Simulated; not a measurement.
# SrFeO3: parallel and opposed starts

Does SrFeO3 prefer parallel or opposed moments?

Program: an electronic-structure code. Level of theory: PBE with U = 4.5 eV on Fe d; plane-wave spin-polarised DFT, collinear, PAW, self-consistent single point; PAW set soft_1. Results are calculated unless marked as measured.

The experiments to compare with:

For SrFeO3, cubic perovskite (floating-zone crystal annealed at 5 kbar oxygen, 2 K), “Neutron diffraction study of spin and charge ordering in SrFeO(3-delta)” (2012, arxiv:1207.0921) gives, by single-crystal neutron diffraction: moment (ordered Fe4+ moment in helical phase I) 2.96 ± 0.012 μB.

Report form: the programs' logs are mostly left out.

### 1. The structure

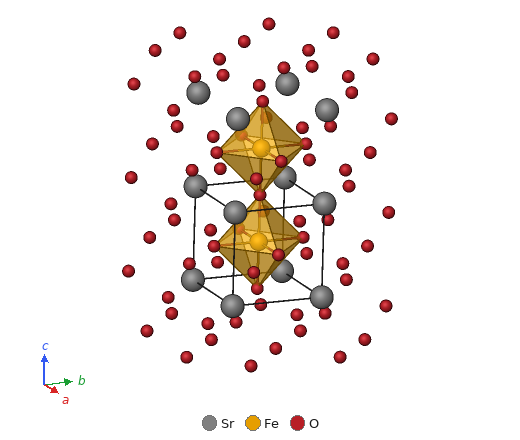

The starting structure, seen slightly off an axis (strontium grey, iron orange, oxygen red). 1×1×2 cells are drawn. Some periodic images of atoms are drawn too.

Structure file:

```cif
data_structure
_symmetry_space_group_name_H-M 'Pm-3m'
_symmetry_Int_Tables_number 221
_cell_length_a 3.8288
_cell_length_b 3.8288
_cell_length_c 3.8288
_cell_angle_alpha 90.000
_cell_angle_beta 90.000
_cell_angle_gamma 90.000
_cell_volume 56.13
loop_
_atom_site_label
_atom_site_type_symbol
_atom_site_symmetry_multiplicity
_atom_site_Wyckoff_symbol
_atom_site_fract_x
_atom_site_fract_y
_atom_site_fract_z
_atom_site_occupancy
Sr1 Sr 1 a 0.00000 0.00000 0.00000 1
Fe1 Fe 1 b 0.50000 0.50000 0.50000 1
O1 O 3 c 0.00000 0.50000 0.50000 1
```

### 2. Start 1: ferro +

The first start has every moment pointing the same way.

Input file input.yaml:

```yaml
crystal:
  lattice:
    - [3.8288137933, 0.0, 0.0]
    - [0.0, 3.8288137933, 0.0]
    - [0.0, 0.0, 3.8288137933]
  atoms:
    - { symbol: Sr, position: [0.0, 0.0, 0.0] }
    - { symbol: Fe, position: [0.5, 0.5, 0.5], spin: 4.0 }
    - { symbol: O, position: [0.0, 0.5, 0.5] }
    - { symbol: O, position: [0.5, 0.0, 0.5] }
    - { symbol: O, position: [0.5, 0.5, 0.0] }
magnetization:
  spin_polarized: true
kpoints:
  mp_grid: { grid: [6, 6, 6] }
hamiltonian:
  xc: pbe
  hubbard:
    sites: [{ species: Fe, l: d, u_eff: 4.5 }]
    projectors: ortho-atomic
  pseudopotentials: { kind: paw, paw: { folder: soft_1 } }
scf:
  occupations: { method: fermi_dirac, width: 0.05 }
checkpoint:
  write: ground.run
  compress: false
  write_wavefunctions: false
  write_every: 100000
```

Launch:

```sh
$ dft run input.yaml --threads 4 --pin off --max-ram 8192MiB --backend cpu --events-out ev --progress --plain --runs-dir out
```

Run time: 2.2 s. Hardware: 4 threads of Intel Xeon 6975P-C (Granite Rapids), shared host; peak memory 0.4 GiB.

Site moment by atom:

```csv
atom,site moment (μB)
Sr1,0.01
Fe2,3.43
O3,0.08
O4,0.08
O5,0.08
```

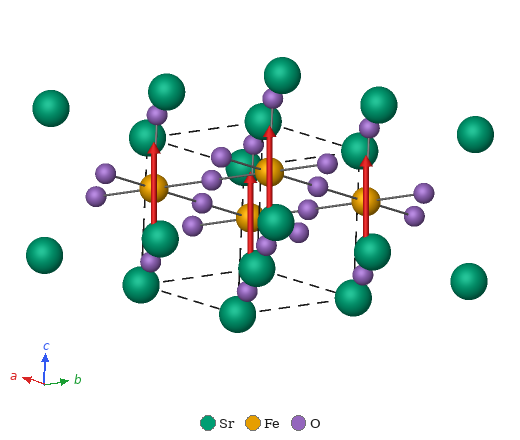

Site moment as arrows, the longest 3.43 μB. Up and down stand for the sign. Arrows give size and sign along the axis of quantisation, drawn up and down the page. 2×2×1 cells are drawn. Some periodic images of atoms are drawn too.

The run ends ferromagnetic, with moments up to 3.43 μB.

### 3. Order 2, typed as antiferro q=(0,1/2,1/2) +−

Wavevectors q are in fractions of the reciprocal vectors of the first cell as typed.

Opposed moments come next; the k mesh has the same density, so that energies compare.

The shells start from the occupation matrices of the lowest run so far, in the hope that the orders share one orbital state.

The cell is doubled to 10 atoms to hold this order.

Input file input.yaml:

```yaml
crystal:
  lattice:
    - [3.8288137933, 0.0, 0.0]
    - [0.0, 7.6576275866, 0.0]
    - [0.0, 3.8288137933, 3.8288137933]
  atoms:
    - { symbol: Sr, position: [0.0, 0.0, 0.0] }
    - { symbol: Sr, position: [0.0, 0.5, 0.0] }
    - { symbol: Fe, position: [0.5, 0.0, 0.5], spin: 4.0 }
    - { symbol: Fe, position: [0.5, 0.5, 0.5], spin: -4.0 }
    - { symbol: O, position: [0.0, 0.0, 0.5] }
    - { symbol: O, position: [0.0, 0.5, 0.5] }
    - { symbol: O, position: [0.5, 0.75, 0.5] }
    - { symbol: O, position: [0.5, 0.25, 0.5] }
    - { symbol: O, position: [0.5, 0.25, 0.0] }
    - { symbol: O, position: [0.5, 0.75, 0.0] }
magnetization:
  spin_polarized: true
kpoints:
  mp_grid: { grid: [6, 3, 6] }
hamiltonian:
  xc: pbe
  hubbard:
    occupation_matrices:
      a1_more:
        matrix:
          - [0.888, 0.0, 0.0, 0.0, 0.0]
          - [0.0, 0.9974, 0.0, 0.0, 0.0]
          - [0.0, 0.0, 0.9974, 0.0, 0.0]
          - [0.0, 0.0, 0.0, 0.888, 0.0]
          - [0.0, 0.0, 0.0, 0.0, 0.9974]
      a1_less:
        matrix:
          - [0.3187, 0.0, 0.0, 0.0, 0.0]
          - [0.0, 0.1779, 0.0, 0.0, 0.0]
          - [0.0, 0.0, 0.1779, 0.0, 0.0]
          - [0.0, 0.0, 0.0, 0.3187, 0.0]
          - [0.0, 0.0, 0.0, 0.0, 0.1779]
    sites:
      - { site: 2, l: d, u_eff: 4.5, starting_ns: [{ spin: up, occupation_matrix: a1_more }, { spin: down, occupation_matrix: a1_less }] }
      - { site: 3, l: d, u_eff: 4.5, starting_ns: [{ spin: up, occupation_matrix: a1_less }, { spin: down, occupation_matrix: a1_more }] }
    projectors: ortho-atomic
  pseudopotentials: { kind: paw, paw: { folder: soft_1 } }
scf:
  occupations: { method: fermi_dirac, width: 0.05 }
  lower_state_search: "off"
checkpoint:
  write: ground.run
  compress: false
  write_wavefunctions: false
  write_every: 100000
```

Elapsed: 3.1 s, on 4 threads; peak memory 0.67 GiB.

Site moment by atom:

```csv
atom,site moment (μB)
Sr1,0.00
Sr2,0.00
Fe3,3.32
Fe4,-3.32
O5,0.06
O6,-0.06
O7,0.00
O8,0.00
O9,0.00
O10,0.00
```

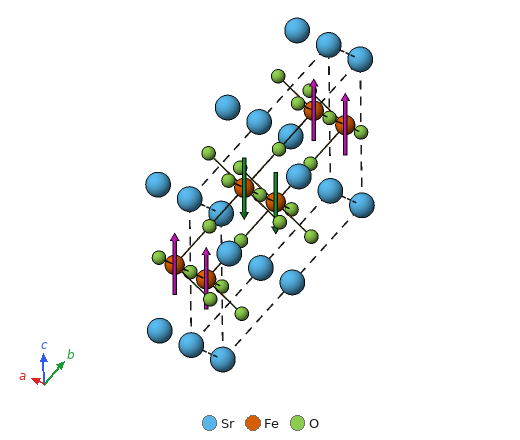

Site moment as arrows, the longest 3.32 μB. Up and down stand for the sign. Arrows give size and sign along the axis of quantisation, drawn up and down the page. The two directions have two colours. 2×1×1 cells are drawn. Some periodic images of atoms are drawn too.

The run ends antiferromagnetic, with moments up to 3.32 μB, 32.5 meV an atom above the first run in free energy.

### 4. Run 3 (antiferro q=(0,0,1/2) +−)

The density is converged from the given moments; the state reached depends on that start.

To compare like with like, the orbital state of the lowest run so far is carried over.

This order needs a doubled cell of 10 atoms.

This run holds the same structure in another cell (b 7.658 → 3.829 Å, c 5.415 → 7.658 Å, α 45.0 → 90.0°).

input.yaml, the sections that differ from step 3:

```yaml
crystal:
  lattice:
    - [3.8288137933, 0.0, 0.0]
    - [0.0, 3.8288137933, 0.0]
    - [0.0, 0.0, 7.6576275866]
  atoms:
    - { symbol: Sr, position: [0.0, 0.0, 0.0] }
    - { symbol: Sr, position: [0.0, 0.0, 0.5] }
    - { symbol: Fe, position: [0.5, 0.5, 0.25], spin: 4.0 }
    - { symbol: Fe, position: [0.5, 0.5, 0.75], spin: -4.0 }
    - { symbol: O, position: [0.0, 0.5, 0.25] }
    - { symbol: O, position: [0.0, 0.5, 0.75] }
    - { symbol: O, position: [0.5, 0.0, 0.25] }
    - { symbol: O, position: [0.5, 0.0, 0.75] }
    - { symbol: O, position: [0.5, 0.5, 0.0] }
    - { symbol: O, position: [0.5, 0.5, 0.5] }
kpoints:
  mp_grid: { grid: [6, 6, 3] }
# magnetization, hamiltonian, scf, checkpoint: as in step 3
```

It took 2.9 s on 4 threads; peak memory 0.62 GiB; 9.9 s of CPU time.

Site moment by atom:

```csv
atom,site moment (μB)
Sr1,0.00
Sr2,0.00
Fe3,3.36
Fe4,-3.36
O5,0.06
O6,-0.06
O7,0.06
O8,-0.06
O9,0.00
O10,0.00
```

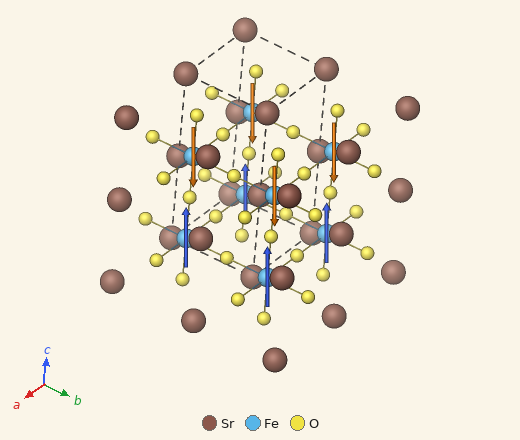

Site moment as arrows, the longest 3.36 μB. Up and down stand for the sign. Arrows give size and sign along the axis of quantisation, drawn up and down the page. The two directions have two colours. 2×2×1 cells are drawn. Some periodic images of atoms are drawn too.

The run ends antiferromagnetic, with moments up to 3.36 μB, 14.9 meV an atom above the first run in free energy.

### 5. Order 4, typed as antiferro q=(1/2,1/2,1/2) +−

A self-consistent run from these starting moments shows which magnetic state they lead to.

The shells start from the occupation matrices of the lowest run so far, in the hope that the orders share one orbital state.

This order needs a doubled cell of 10 atoms.

This run holds the same structure in another cell (a 3.829 → 7.658 Å, b 3.829 → 5.415 Å, c 7.658 → 5.415 Å, α 90.0 → 60.0°, β 90.0 → 45.0°, γ 90.0 → 45.0°).

input.yaml, the sections that differ from step 4:

```yaml
crystal:
  lattice:
    - [7.6576275866, 0.0, 0.0]
    - [3.8288137933, 3.8288137933, 0.0]
    - [3.8288137933, 0.0, 3.8288137933]
  atoms:
    - { symbol: Sr, position: [0.0, 0.0, 0.0] }
    - { symbol: Sr, position: [0.5, 0.0, 0.0] }
    - { symbol: Fe, position: [0.75, 0.5, 0.5], spin: 4.0 }
    - { symbol: Fe, position: [0.25, 0.5, 0.5], spin: -4.0 }
    - { symbol: O, position: [0.5, 0.5, 0.5] }
    - { symbol: O, position: [0.0, 0.5, 0.5] }
    - { symbol: O, position: [0.0, 0.0, 0.5] }
    - { symbol: O, position: [0.5, 0.0, 0.5] }
    - { symbol: O, position: [0.0, 0.5, 0.0] }
    - { symbol: O, position: [0.5, 0.5, 0.0] }
kpoints:
  mp_grid: { grid: [3, 6, 6] }
# magnetization, hamiltonian, scf, checkpoint: as in step 4
```

It took 2 s on 4 threads; peak memory 0.58 GiB; 6.4 s of CPU time.

The run ends antiferromagnetic, with moments up to 3.25 μB, 55.6 meV an atom above the first run in free energy.

### 6. Energies of the orders

Lowest of the starts tried; no proof of the ground state. Ranking, by row:

```csv
typed order,final state,order kept,energy over the lowest (meV an atom),energy (meV a magnetic atom),largest moment (μB),net moment (μB a cell),atoms
ferro +,ferromagnetic,yes,0,0,3.432,4.073,5
"antiferro q=(0,0,1/2) +-",antiferromagnetic,yes,14.87,74.33,3.362,0,10
"antiferro q=(0,1/2,1/2) +-",antiferromagnetic,yes,32.47,162.3,3.315,0,10
"antiferro q=(1/2,1/2,1/2) +-",antiferromagnetic,yes,55.63,278.1,3.252,0,10
```

### 7. Check by the couplings

Couplings from a run on the lowest state (constrained moments), the nearest shells, then any above a tenth of the largest J:

```csv
pair,distance (Å),mean J (meV),range within the shell (meV)
Fe–Fe,3.83,21.1,0
Fe–Fe,5.41,-1.56,0
Fe–Fe,6.63,0.0607,0
Fe–Fe,7.66,0.704,0
Fe–Fe,8.56,-0.0777,0
Fe–Fe,9.38,0.0127,0
```

With E = −Σ J e·e over ordered pairs, summed pair by pair out to 10.83 Å, the orders cost (meV a magnetic atom):

```csv
typed order,self-consistent,from the couplings
ferro +,0.0,0.0
"antiferro q=(0,0,1/2) +-",74.3,59.3
"antiferro q=(0,1/2,1/2) +-",162.3,141.4
"antiferro q=(1/2,1/2,1/2) +-",278.1,249.9
```

### 8. What came out

| Property | Result |
| --- | --- |
| lowest state found | ferromagnetic (typed ferro +) |
| largest site moment in that state | 3.43 μB |
| net moment a cell in that state | 4.07 μB |
| next state | antiferromagnetic, 74.3 meV a magnetic atom higher |

Of the runs that finished, the ferromagnetic state from the start «ferro +» lies lowest, with moments up to 3.43 μB, 74 meV a magnetic atom below the next, an antiferromagnetic state. The moments on Fe change by no more than 6 % between the orders, so they keep their size. The couplings rank the orders as the self-consistent runs do; the largest miss is 28.2 meV, on an order at 278 meV.

To bear in mind: Only free energies at a smearing of 0.05 eV are compared; with states at the Fermi level the differences shift at zero width. Only 4 distinct collinear end states were compared; further patterns, canted and longer-period orders are not in the ranking. Computed site moments are spin alone, inside a sphere; measured ones hold the orbital part as well. The cell is a computed entry of a database, at its computed volume; whether it is the phase that this substance takes at low temperature was not checked, so the results belong to this structure alone. This state has no gap, for one spin at least. Whether the real crystal is a metal was not checked: correlation or a distortion that this level or cell lacks can open a gap in such compounds, and a U can create order in a metal.

Calculation against experiment:

| quantity | measured | PBE with U = 4.5 eV on Fe d |
| --- | --- | --- |
| moment (Fe) (μB) | 2.96 | 3.43 (+15.9 %) |

Measured values from arxiv:1207.0921 (2012).

**Verdict.** The moment is off by +15.9 %. No cell relaxation is part of this session.

[Logs and program files are shortened in this print: banners, set-up blocks, solver, clock and traceback lines can be left out without a mark of their own.]

[Logs are printed without paths, hosts, clocks, repeated set-up lines and the standing remarks that a program may print on its own settings, such as how far it seeks lower states.]

[Hosts, paths, dates, database ids (printed as entryN), source tags and the programs' standing remarks are cut or masked in the printed files.]

[Where a cell is said to come from a database of computed structures, the database is the Materials Project.]
